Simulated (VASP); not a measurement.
## TiAu: pressure against volume scale, fitted and tested on a withheld row

System: TiAu, 2 Ti and 2 Au in the cell, space group Pmma. From the study “A VASP study of TiAu (PBEsol + D3(BJ)): structure first, properties next”.

Method: PBEsol with D3(BJ); plane waves and PAW (Ti_sv, Au) (VASP 6.6.1). Settings shared by all rows: PAW datasets (Ti_sv, Au), PAW release PBE 64, 6×9×6 k-mesh, ENCUT 400 eV, ISMEAR 1, SIGMA 0.2 eV. Spin-orbit coupling is left out, and with elements this heavy it would split and shift bands near the Fermi level. The k-sampling is coarse for a metal, so the Fermi level, pressures and the shape of the cell carry errors. No search among competing phases was made, and a listed structure need not be the one stable at ambient conditions. All values are for a static lattice at zero temperature.

The table, with one value held back:

| volume scale | pressure (GPa) |
| --- | --- |
| 0.94 | 13.09 |
| 0.96 | 8.17 |
| 0.98 | 3.79 |
| 1 | -0.07 |
| 1.02 | -3.60 |
| 1.04 | -6.63 |
| 1.06 | ? |

**Question.** Fit the rows given and predict the pressure at volume scale = 1.06.

**Law.** The bulk modulus is B = −dP/d ln V, and it changes with volume, so the pressure is fitted as a parabola in u = ln(V/1). In symbols, P = c0 + c1 u + c2 u², with pressure in GPa.

**Fit.** Least squares on 6 rows gives c0 = -0.11122, c1 = -184.421 and c2 = 464.297.

| volume scale | u | computed | fit | computed − fit |
| --- | --- | --- | --- | --- |
| 0.94 | -0.061875 | 13.09 | 13.077 | 0.013 |
| 0.96 | -0.040822 | 8.17 | 8.191 | -0.021 |
| 0.98 | -0.020203 | 3.79 | 3.804 | -0.014 |
| 1 | 0 | -0.07 | -0.111 | 0.041 |
| 1.02 | 0.019803 | -3.60 | -3.581 | -0.019 |
| 1.04 | 0.039221 | -6.63 | -6.630 | 0.000 |

At V = 1, where u = 0, the slope gives B = −dP/d ln V = 184 GPa. The fit crosses zero pressure at u = -6.0e-4, V = 0.9994.

Shape and fractional positions are held, so this modulus can lie above that of a cell free to relax.

**Prediction.** At volume scale = 1.06, u = 0.058269, so the law predicts -9.281 GPa. The computed value is -9.52 GPa, 0.239 below the prediction (2.6 % of it). The row lies beyond the fitted rows, so this is an extrapolation. The miss is 11 times the rms residual of the fit, 0.022.

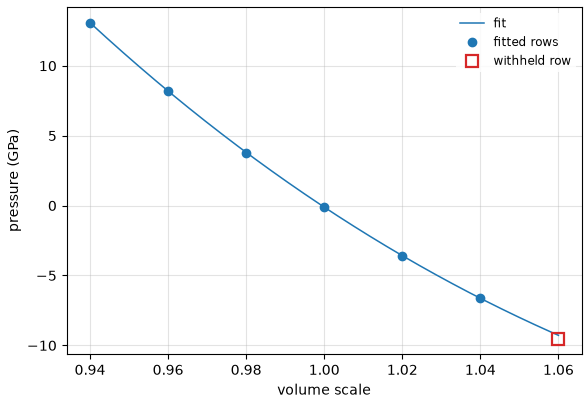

The rows, the fitted law and the withheld row.

Wall times in the study that this comes from, which may hold more runs than are used here (VASP, SCF, PBEsol+D3(BJ), TiAu, 4 atoms, k-mesh 6×9×6, cutoff 400 eV): 7 runs, 9.4 to 11 s each, on 4 MPI ranks of Intel Xeon 6975P-C (Granite Rapids), shared host.

[Hosts, paths, dates, database ids (printed as entryN), source tags and the programs' standing remarks are cut or masked in the printed files.]

[A measured line is paired with the nearest computed mode of its activity, which favours agreement.]

[In band tables of VASP the shares of atoms and orbitals are scaled to a sum of 1 inside the atoms' spheres.]
